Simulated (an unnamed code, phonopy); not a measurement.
## ZnCu: highest at Gamma without the LO-TO term against volume, fitted and tested on a withheld row

System: ZnCu, 1 Zn and 1 Cu in the cell, space group Pm-3m. From the study “Grüneisen parameters and expansion of ZnCu (Pm-3m)”.

Method: DFT PBEsol, scalar-relativistic, plane waves, PAW (unnamed code). Settings shared by all rows: cutoff 420 eV.

Computed values, one withheld:

| volume (Å³/atom) | highest at Gamma without the LO-TO term (cm⁻¹) |
| --- | --- |
| 11.929 | 224.45 |
| 12.114 | 217.31 |
| 12.298 | ? |
| 12.482 | 203.53 |
| 12.667 | 196.89 |
| 12.913 | 188.26 |

Fit the rows given and predict the highest at Gamma without the LO-TO term at volume = 12.298 Å³/atom.

**Law.** A mode with a constant Grüneisen parameter γ obeys ln ω = const − γ ln V, a straight line in u = ln(V/12.482). In symbols, ln ω = c0 + c1 u, with highest at Gamma without the LO-TO term in cm⁻¹.

**Fit.** Least squares on 5 rows: the means are -0.0053162 for u and 5.32624 for ln ω; the sums about the means are Sxx = 0.00417658 and Sxy = -0.00925532. So c1 = Sxy/Sxx = -2.216 and c0 = 5.32624 − c1 × (-0.0053162) = 5.31446.

| volume (Å³/atom) | u | ln ω | computed | fit | computed − fit |
| --- | --- | --- | --- | --- | --- |
| 11.929 | -0.045315 | 5.4137 | 224.45 | 224.725 | -0.275 |
| 12.114 | -0.029926 | 5.3813 | 217.31 | 217.191 | 0.119 |
| 12.482 | 0 | 5.3158 | 203.53 | 203.255 | 0.275 |
| 12.667 | 0.014713 | 5.2826 | 196.89 | 196.735 | 0.155 |
| 12.913 | 0.033947 | 5.2378 | 188.26 | 188.526 | -0.266 |

The slope gives γ = −c1 = 2.22: the frequency falls as the cell expands.

**Prediction.** At volume = 12.298 Å³/atom, u = -0.014851, the fit gives ln ω = 5.3474, so the law predicts 210.055 cm⁻¹. The computed value is 210.33 cm⁻¹, 0.275 above the prediction (0.1 % of it). The row lies between fitted rows, so this is an interpolation.

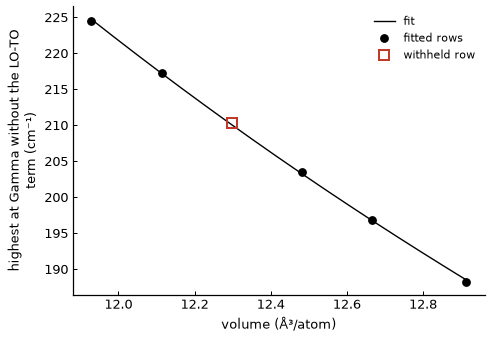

The rows, the fitted law and the withheld row.

Measured cost of this study's runs, whether or not they are used above (unnamed code, PBEsol, ZnCu, 2 atoms, cutoff 420 eV), all on 4 threads of Arm Neoverse N1, shared host:

| run | k-mesh | q-mesh | runs | wall time |
| --- | --- | --- | --- | --- |
| SCF | 6×6×6 | – | 1 | 0.63 s |
| cell relaxation | 14×14×14 | – | 1 | 8.5 s |
| cell relaxation | 16×16×16 | – | 1 | 8.2 s |
| DFPT phonons | 16×16×16 | 4×4×4 | 6 | 14 to 15 min each |
| SCF | 16×16×16 | – | 5 | 1.9 s each |

[Hosts, paths, dates, database ids (printed as entryN), source tags and the programs' standing remarks are cut or masked in the printed files.]

[A step with changed settings may run another functional than the one named; its input shows which.]
